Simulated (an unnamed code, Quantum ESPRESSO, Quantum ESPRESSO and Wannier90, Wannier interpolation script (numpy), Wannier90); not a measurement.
# MnAu: intrinsic Hall effects

Wanted: a Wannier model of MnAu with spin–orbit coupling, checked against the run, and its Hall response.

Calculated with Quantum ESPRESSO and Wannier90; PBEsol, plane waves, spinors with spin–orbit coupling; Wannier interpolation.

### 1. The structure

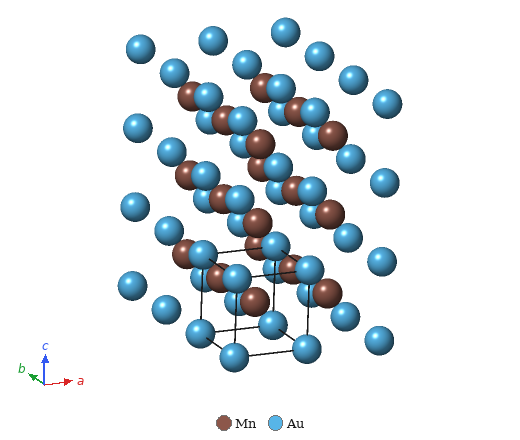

The cell as given, slightly off an axis (manganese brown, gold blue). 2×3×3 cells are drawn. Some periodic images of atoms are drawn too.

The cell is taken from the Materials Project. The cell comes from a database of computed structures and need not be a phase that has been made.

### 2. The state with spin–orbit coupling

Without spin–orbit coupling the anomalous Hall conductivity of a collinear magnet vanishes, so the run uses two-component states. It also sets the energy scale for the windows of the Wannier step. With the coupling on, the direction of the moments lowers the symmetry and decides which components may be finite.

Starting order: parallel moments, majority spin along (0.00, 0.00, 1.00).

scf.in reads:

```
&control
  calculation = 'scf', prefix = 'w', outdir = './tmp', pseudo_dir = './pseudo'
/
&system
  ibrav = 0, nat = 2, ntyp = 2
  ecutwfc = 82
  occupations = 'smearing', smearing = 'fd', degauss = 0.003675
  nbnd = 55
  noncolin = .true., lspinorb = .true.
  starting_magnetization(1) = 0.350, angle1(1) = 0.0000, angle2(1) = 0.0000
/
&electrons
  conv_thr = 1e-09, mixing_beta = 0.4, mixing_mode = 'plain', electron_maxstep = 100
/
CELL_PARAMETERS angstrom
 3.18872500 0.00000000 0.00000000
 0.00000000 3.18872500 0.00000000
 0.00000000 0.00000000 3.30986300
ATOMIC_SPECIES
 Mn 1.0 Mn.upf
 Au 1.0 Au.upf
ATOMIC_POSITIONS crystal
 Mn 0.50000000 0.50000000 0.50000000
 Au 0.00000000 0.00000000 0.00000000
K_POINTS automatic
 7 7 6 0 0 0
```

On the command line:

```
$ OMP_NUM_THREADS=1 mpirun -n 2 pw.x -nk 2 -in scf.in > scf.out
```

What it wrote:

```text
[excerpt: banner, timings and solver notes left out]
Program PWSCF v.7.5 starts
     bravais-lattice index     =            0
     lattice parameter (alat)  =       6.0258  a.u.
     unit-cell volume          =     227.1124 (a.u.)^3
     number of atoms/cell      =            2
     number of atomic types    =            2
     number of electrons       =        34.00
     number of Kohn-Sham states=           55
     kinetic-energy cutoff     =      82.0000  Ry
     charge density cutoff     =     328.0000  Ry
     scf convergence threshold =      1.0E-09
     mixing beta               =       0.4000
     number of iterations used =            8  plain     mixing
     Exchange-correlation= PBESOL
                           (   1   4  10   8   0   0   0)
     Noncollinear calculation with spin-orbit
     celldm(1)=   6.025817  celldm(2)=   0.000000  celldm(3)=   0.000000
     celldm(4)=   0.000000  celldm(5)=   0.000000  celldm(6)=   0.000000
     crystal axes: (cart. coord. in units of alat)
               a(1) = (   1.000000   0.000000   0.000000 )
               a(2) = (   0.000000   1.000000   0.000000 )
               a(3) = (   0.000000   0.000000   1.037989 )
     reciprocal axes: (cart. coord. in units 2 pi/alat)
               b(1) = (  1.000000  0.000000  0.000000 )
               b(2) = (  0.000000  1.000000  0.000000 )
               b(3) = (  0.000000  0.000000  0.963401 )
     PseudoPot. # 1 for Mn read from file:
     ./pseudo/Mn.upf
     Pseudo is Norm-conserving + core correction, Zval = 15.0
     Generated using ONCVPSP code by D. R. Hamann
     PseudoPot. # 2 for Au read from file:
     ./pseudo/Au.upf
     Pseudo is Norm-conserving + core correction, Zval = 19.0
     Generated using ONCVPSP code by D. R. Hamann
     atomic species   valence    mass     pseudopotential
     Mn               15.00     1.00000     Mn( 1.00)
     Au               19.00     1.00000     Au( 1.00)
     16 Sym. Ops., with inversion, found
   Cartesian axes
     site n.     atom                  positions (alat units)
         1        Mn     tau(   1) = (   0.5000000   0.5000000   0.5189947  )
         2        Au     tau(   2) = (   0.0000000   0.0000000   0.0000000  )
     number of k points=    40  Fermi-Dirac smearing, width (Ry)=  0.0037
                       cart. coord. in units 2pi/alat
        k(    1) = (   0.0000000   0.0000000   0.0000000), wk =   0.0034014
        k(    2) = (   0.0000000   0.0000000   0.1605668), wk =   0.0068027
[... cut ...]
    13.5077  13.7303  13.9799  14.3801  14.4954  14.7306  14.8286  15.0218
    16.4026  16.7332  16.8985  18.1191  18.4021  19.0077  19.3283  19.9449
    20.1613  21.6504  22.6812  23.9580  26.2073  26.8480  27.8585  28.1781
    28.8334  28.9052  29.7806  30.2614  36.2725  36.9044  37.0123
          k = 0.4286 0.4286 0.3211 (  2847 PWs)   bands (ev):
   -88.9641 -88.8782 -64.1638 -60.2554 -52.6164 -52.5840 -36.0537 -36.0114
   -35.9820 -35.9535 -33.6751 -33.2466 -32.7592 -29.3752 -28.9640 -28.6239
    10.6654  10.8167  10.8808  11.0412  11.7060  11.8627  12.3823  13.0708
    13.1458  13.3300  13.8537  14.2334  14.2711  14.7902  14.8674  14.9039
    16.1471  16.4301  18.3910  18.8080  19.0705  20.2384  20.4046  20.8177
    21.3972  21.8406  22.8728  23.0966  23.9688  24.2275  25.1422  25.7493
    26.1274  26.6570  27.4412  28.1976  38.9587  39.3412  39.6811
          k = 0.4286 0.4286-0.4817 (  2856 PWs)   bands (ev):
   -88.9640 -88.8781 -64.1636 -60.2551 -52.6170 -52.5845 -36.0521 -36.0160
   -35.9865 -35.9525 -33.6761 -33.2505 -32.7592 -29.3756 -28.9691 -28.6238
    10.7714  10.8113  10.8731  10.9349  11.6914  11.7659  12.9848  13.1265
    13.2161  13.8589  13.9360  13.9952  14.2196  14.8257  14.8809  15.3544
    15.7128  16.1161  19.0548  19.0876  19.4004  20.2259  20.8963  21.5921
    22.3402  22.3804  22.5551  22.8076  23.6752  23.7890  23.9718  24.5486
    25.0923  25.1927  26.0591  26.1372  42.2194  42.2299  42.3634
     the Fermi energy is    16.9046 ev
!    total energy              =    -512.85045576 Ry
     estimated scf accuracy    <          4.0E-10 Ry
     smearing contrib. (-TS)   =      -0.00067830 Ry
     internal energy E=F+TS    =    -512.84977746 Ry
     The total energy is F=E-TS. E is the sum of the following terms:
     one-electron contribution =    -189.85448336 Ry
     hartree contribution      =     111.10011601 Ry
     xc contribution           =     -86.67131008 Ry
     ewald contribution        =    -347.42410003 Ry
     total magnetization       =     0.00    -0.00     4.18 Bohr mag/cell
     absolute magnetization    =     4.31 Bohr mag/cell
     convergence has been achieved in  11 iterations
     XML data file, charge density, pseudopotentials, collected wavefunctions
     Called by init_run:
     Called by electrons:
     Called by c_bands:
     Called by *egterg:
     Called by h_psi:
                                        0.00s GPU  (     856 calls)
     General routines
     Parallel routines
=------------------------------------------------------------------------------=
   JOB DONE.
=------------------------------------------------------------------------------=
=------------------------------------------------------------------------------=
   JOB DONE.
=------------------------------------------------------------------------------=
```

The job ended after 89 s (2 MPI ranks of Arm Neoverse V2, shared host; 3 min of CPU time).

Numbers from this step:

- Fermi energy: 16.90 eV
- magnetization: 0, 0, 4.18 μB
- absolute magnetization: 4.31 μB

Spin moment in the sphere by atom:

| atom | x (μB) | y (μB) | z (μB) | size |
| --- | --- | --- | --- | --- |
| Mn1 | 0.00 | 0.00 | 3.98 | 3.98 |
| Au2 | 0.00 | 0.00 | 0.09 | 0.09 |

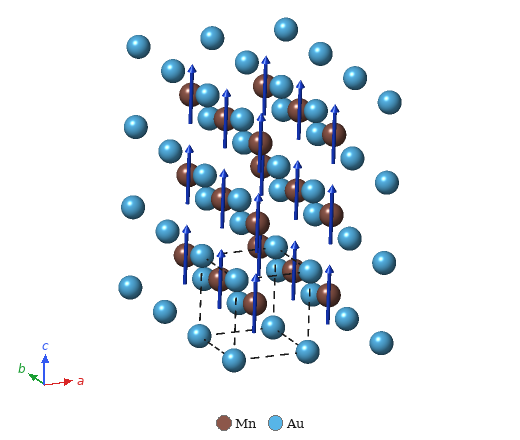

Spin moment in the sphere as arrows, the longest 3.98 μB. 2×3×3 cells are drawn. Some periodic images of atoms are drawn too.

The run ends ferromagnetic, in the typed pattern.

### 3. States along a path

A path that lies mostly off the mesh serves as the test of the interpolation.

bands.in reads:

```
&control
  calculation = 'bands', prefix = 'w', outdir = './tmp', pseudo_dir = './pseudo', verbosity = 'low'
/
&system
  ibrav = 0, nat = 2, ntyp = 2
  ecutwfc = 82
  occupations = 'smearing', smearing = 'fd', degauss = 0.003675
  nbnd = 55
  noncolin = .true., lspinorb = .true.
  starting_magnetization(1) = 0.350, angle1(1) = 0.0000, angle2(1) = 0.0000
/
&electrons
  conv_thr = 1e-09, mixing_beta = 0.4, mixing_mode = 'plain', electron_maxstep = 100, diago_full_acc = .true.
/
CELL_PARAMETERS angstrom
 3.18872500 0.00000000 0.00000000
 0.00000000 3.18872500 0.00000000
 0.00000000 0.00000000 3.30986300
ATOMIC_SPECIES
 Mn 1.0 Mn.upf
 Au 1.0 Au.upf
ATOMIC_POSITIONS crystal
 Mn 0.50000000 0.50000000 0.50000000
 Au 0.00000000 0.00000000 0.00000000
K_POINTS crystal_b
6
 0.00000000 0.00000000 0.00000000 10
 0.00000000 0.50000000 0.00000000 10
 0.50000000 0.50000000 0.00000000 10
 0.00000000 0.00000000 0.00000000 10
 0.00000000 0.00000000 0.50000000 10
 0.00000000 0.50000000 0.50000000 10
```

On the command line:

```
$ OMP_NUM_THREADS=1 mpirun -n 2 pw.x -nk 2 -in bands.in > bands.out
```

What it wrote:

```text
[excerpt: banner, timings and solver notes left out]
[banner, memory and clock lines left out]
     bravais-lattice index     =            0
     lattice parameter (alat)  =       6.0258  a.u.
     unit-cell volume          =     227.1124 (a.u.)^3
     number of atoms/cell      =            2
     number of atomic types    =            2
     number of electrons       =        34.00
     number of Kohn-Sham states=           55
     kinetic-energy cutoff     =      82.0000  Ry
     charge density cutoff     =     328.0000  Ry
     Exchange-correlation= PBESOL
[...]
-88.9649 -88.8790 -64.1653 -60.2571 -52.6138 -52.5814 -36.0395 -36.0179
   -35.9797 -35.9309 -33.6641 -33.2486 -32.7466 -29.3632 -28.9695 -28.6092
    10.1468  10.4090  10.5164  10.7358  11.6940  11.8414  12.3281  12.3524
    13.8677  13.8991  14.1261  14.5379  14.8513  15.3098  15.5781  15.6204
    15.6354  15.6585  16.4089  16.4330  18.0555  18.7929  18.8560  19.0682
    19.1280  21.2772  21.6887  23.0946  29.5086  29.5213  30.0327  30.1103
    30.1199  31.3127  31.7166  31.7624  36.2189  36.3469  36.5899
     XML data file, pseudopotentials, collected wavefunctions
                                        0.00s GPU  (     996 calls)
                                        0.00s GPU  (     996 calls)
```

Run time: 72 s. Hardware: 2 MPI ranks.

### 4. Non-self-consistent run

This interface needs every point of a uniform mesh, without symmetry, and many empty states for the outer window.

nscf.in reads:

```
&control
  calculation = 'nscf', prefix = 'w', outdir = './tmp', pseudo_dir = './pseudo', verbosity = 'low'
/
&system
  ibrav = 0, nat = 2, ntyp = 2
  ecutwfc = 82
  occupations = 'smearing', smearing = 'fd', degauss = 0.003675
  nbnd = 90
  noncolin = .true., lspinorb = .true.
  starting_magnetization(1) = 0.350, angle1(1) = 0.0000, angle2(1) = 0.0000
  nosym = .true., noinv = .true.
/
&electrons
  conv_thr = 1e-09, mixing_beta = 0.4, mixing_mode = 'plain', electron_maxstep = 100, diago_full_acc = .true.
/
CELL_PARAMETERS angstrom
 3.18872500 0.00000000 0.00000000
 0.00000000 3.18872500 0.00000000
 0.00000000 0.00000000 3.30986300
ATOMIC_SPECIES
 Mn 1.0 Mn.upf
 Au 1.0 Au.upf
ATOMIC_POSITIONS crystal
 Mn 0.50000000 0.50000000 0.50000000
 Au 0.00000000 0.00000000 0.00000000
K_POINTS crystal
64
 0.0000000000 0.0000000000 0.0000000000 0.01562500
 0.0000000000 0.0000000000 0.2500000000 0.01562500
 0.0000000000 0.0000000000 0.5000000000 0.01562500
 ... (the rest of the uniform mesh)
```

On the command line:

```
$ OMP_NUM_THREADS=1 mpirun -n 2 pw.x -nk 2 -in nscf.in > nscf.out
```

What it wrote:

```text
[excerpt: banner, timings and solver notes left out]
[banner, memory and clock lines left out]
     bravais-lattice index     =            0
     lattice parameter (alat)  =       6.0258  a.u.
     unit-cell volume          =     227.1124 (a.u.)^3
     number of atoms/cell      =            2
     number of atomic types    =            2
     number of electrons       =        34.00
     number of Kohn-Sham states=           90
     kinetic-energy cutoff     =      82.0000  Ry
     charge density cutoff     =     328.0000  Ry
[...]
36.8971  37.0691  39.6370  40.4611  41.9480  42.0758  42.6585  42.7809
    42.8667  43.1744  43.5993  43.9949  44.6176  45.1103  45.8627  46.5328
    49.0055  49.0780  49.5162  49.5684  53.0642  53.2629  53.7590  54.0694
    55.1931  55.4590  55.7090  56.0654  56.1663  56.8496  57.1816  57.5962
    57.6650  58.1105
     the Fermi energy is    17.0505 ev
     (compare with:    16.9046 eV, computed in scf)
     XML data file, pseudopotentials, collected wavefunctions
                                        0.00s GPU  (    1163 calls)
                                        0.00s GPU  (    1163 calls)
```

It took 3 min on 2 MPI ranks.

### 5. Overlaps, projections and spin matrices

Overlaps between neighbouring points give spreads and the position operator; the spin matrices serve the spin current.

pw2wan.in reads:

```
&inputpp
  outdir = './tmp', prefix = 'w', seedname = 'w'
  write_mmn = .true., write_amn = .true., write_spn = .true., spn_formatted = .true.
/
```

On the command line:

```
$ OMP_NUM_THREADS=1 mpirun -n 2 pw2wannier90.x -in pw2wan.in > pw2wannier90.out
```

What it wrote:

```text
[excerpt: banner, timings and solver notes left out]
[banner, memory and clock lines left out]
     Reading nscf_save data
     ./tmp/w.save/
     IMPORTANT: XC functional enforced from input :
     Exchange-correlation= PBESOL
                           (   1   4  10   8   0   0   0)
     Any further DFT definition will be discarded
     Please, verify this is what you really want
     Reading collected, re-writing distributed wavefunctions
      Spin CASE ( non-collinear )
  Wannier mode is: standalone
  -----------------
  *** Reading nnkp
  -----------------
[...]
0.500000    0.500000    0.518995  1  1  1    1.000000
[... cut ...]
  *** Compute  A projections
  Number of local k points =       64
  AMN calculated
  ---------------
  *** Compute  M
  ---------------
  Number of local k points =       64
  MMN calculated
  ------------------
  *** Compute  Spin
  ------------------
  Number of local k points =       64
  SPIN calculated
  *** Orbital terms are not computed
  *** SHC terms are not computed
  ----------------
  *** Write bands
  ----------------
  *** Plot info is not printed
  *** Parity info is not printed
  ------------
  *** Stop pp
  ------------
     Internal routines:
     Internal routines:
```

Elapsed: 41 s, on 2 MPI ranks; 81 s of CPU time.

### 6. Wannier90

The subspace is chosen for smoothness across the zone with the frozen states kept; with no localisation steps the functions are the projections of the trial orbitals on that subspace.

w.win reads:

```
num_wann = 36
num_bands = 74
exclude_bands = 1-16
dis_win_max = 55.1
dis_froz_max = 19.9
dis_num_iter = 100
dis_conv_tol = 1e-7
dis_mix_ratio = 0.8
num_iter = 0
conv_tol = 1e-6
conv_window = 4
num_print_cycles = 50
guiding_centres = true
spinors = true
spn_formatted = true
write_u_matrices = true
begin projections
f=0.500000,0.500000,0.500000:s;p;d
f=0.000000,0.000000,0.000000:s;p;d
end projections
begin unit_cell_cart
ang
 3.18872500 0.00000000 0.00000000
 0.00000000 3.18872500 0.00000000
 0.00000000 0.00000000 3.30986300
end unit_cell_cart
begin atoms_frac
Mn 0.50000000 0.50000000 0.50000000
Au 0.00000000 0.00000000 0.00000000
end atoms_frac
mp_grid = 4 4 4
begin kpoints
 0.0000000000 0.0000000000 0.0000000000
 0.0000000000 0.0000000000 0.2500000000
 0.0000000000 0.0000000000 0.5000000000
 ... (the rest of the uniform mesh)
end kpoints
```

On the command line:

```
$ OMP_NUM_THREADS=1 mpirun -n 2 wannier90.x w > wannier90.out
```

What it wrote:

```text
[excerpt: banners, tables of k-points and intermediate centres left out]
                                    SYSTEM
                                    ------
                              Lattice Vectors (Ang)
                    a_1     3.188725   0.000000   0.000000
                    a_2     0.000000   3.188725   0.000000
                    a_3     0.000000   0.000000   3.309863
                   Unit Cell Volume:      33.65458  (Ang^3)
                        Reciprocal-Space Vectors (Ang^-1)
                    b_1     1.970438   0.000000   0.000000
                    b_2     0.000000   1.970438   0.000000
                    b_3     0.000000   0.000000   1.898322
 *----------------------------------------------------------------------------*
 |   Site       Fractional Coordinate          Cartesian Coordinate (Ang)     |
 +----------------------------------------------------------------------------+
 | mn   1   0.50000   0.50000   0.50000   |    1.59436   1.59436   1.65493    |
 | au   1   0.00000   0.00000   0.00000   |    0.00000   0.00000   0.00000    |
 *----------------------------------------------------------------------------*
                                ------------
                                K-POINT GRID
                                ------------
             Grid size =  4 x  4 x  4      Total points =   64
 *---------------------------------- MAIN ------------------------------------*
 |  Number of Wannier Functions               :                36             |
 |  Number of Objective Wannier Functions     :                36             |
 |  Number of input Bloch states              :                74             |
[... cut ...]
  WF centre and spread    4  (  1.594363,  1.594362,  1.654931 )     1.95489614
  WF centre and spread    5  (  1.594363,  1.594363,  1.654931 )     1.79212416
  WF centre and spread    6  (  1.594362,  1.594362,  1.654932 )     1.90901646
  WF centre and spread    7  (  1.594362,  1.594363,  1.654932 )     1.79212416
  WF centre and spread    8  (  1.594363,  1.594363,  1.654931 )     1.90901646
  WF centre and spread    9  (  1.594362,  1.594363,  1.654932 )     0.56852407
  WF centre and spread   10  (  1.594362,  1.594362,  1.654931 )     0.68505023
  WF centre and spread   11  (  1.594363,  1.594362,  1.654932 )     0.56498193
  WF centre and spread   12  (  1.594362,  1.594363,  1.654931 )     0.62930291
  WF centre and spread   13  (  1.594362,  1.594362,  1.654932 )     0.56498193
  WF centre and spread   14  (  1.594363,  1.594362,  1.654931 )     0.62930291
  WF centre and spread   15  (  1.594363,  1.594362,  1.654931 )     0.56686230
  WF centre and spread   16  (  1.594362,  1.594363,  1.654932 )     0.67820842
  WF centre and spread   17  (  1.594362,  1.594363,  1.654931 )     0.56559017
  WF centre and spread   18  (  1.594363,  1.594363,  1.654932 )     0.62946723
  WF centre and spread   19  (  0.000000,  0.000000,  0.000000 )     1.89514732
  WF centre and spread   20  ( -0.000000,  0.000000, -0.000000 )     1.79530333
  WF centre and spread   21  ( -0.000000,  0.000000,  0.000000 )     1.98653034
  WF centre and spread   22  (  0.000000,  0.000000,  0.000000 )     1.95531486
  WF centre and spread   23  ( -0.000000, -0.000000, -0.000000 )     1.95584976
  WF centre and spread   24  (  0.000000,  0.000000, -0.000000 )     1.91456304
  WF centre and spread   25  (  0.000000, -0.000000, -0.000000 )     1.95584976
  WF centre and spread   26  ( -0.000000, -0.000000,  0.000000 )     1.91456304
  WF centre and spread   27  ( -0.000000,  0.000000,  0.000000 )     0.80261044
  WF centre and spread   28  ( -0.000000, -0.000000, -0.000000 )     0.80062726
  WF centre and spread   29  ( -0.000000,  0.000000,  0.000000 )     0.78412657
  WF centre and spread   30  (  0.000000, -0.000000,  0.000000 )     0.77229414
  WF centre and spread   31  ( -0.000000,  0.000000, -0.000000 )     0.78412657
  WF centre and spread   32  (  0.000000, -0.000000,  0.000000 )     0.77229414
  WF centre and spread   33  (  0.000000, -0.000000, -0.000000 )     0.79512974
  WF centre and spread   34  ( -0.000000,  0.000000,  0.000000 )     0.79401577
  WF centre and spread   35  ( -0.000000, -0.000000,  0.000000 )     0.78395652
  WF centre and spread   36  (  0.000000, -0.000000, -0.000000 )     0.77407067
  Sum of centres and spreads ( 28.698525, 28.698525, 29.788767 )    44.14856125
         Spreads (Ang^2)       Omega I      =    25.376541449
        ================       Omega D      =     0.000267276
                               Omega OD     =    18.771752521
    Final Spread (Ang^2)       Omega Total  =    44.148561246
 Writing checkpoint file w.chk... done
 *---------------------------------------------------------------------------*
 |                               PLOTTING                                    |
 *---------------------------------------------------------------------------*
 *===========================================================================*
 *===========================================================================*
 All done: wannier90 exiting
```

This step gave:

```yaml
gauge_invariant_spread: 25.38 Å²
diagonal_spread: 2.67e-4 Å²
off_diagonal_spread: 18.77 Å²
total_spread: 44.15 Å²
```

(Continued in part 2 of 3.)

[Logs and program files are shortened in this print: banners, set-up blocks, solver, clock and traceback lines can be left out without a mark of their own.]

[Logs are printed without paths, hosts, clocks, repeated set-up lines and the standing remarks that a program may print on its own settings, such as how far it seeks lower states.]

[Hosts, paths, dates, database ids (printed as entryN), source tags and the programs' standing remarks are cut or masked in the printed files.]

[Where a cell is said to come from a database of computed structures, the database is the Materials Project.]

[Lattice constants of own cells that a recipe calls measured were typed without a cited source.]
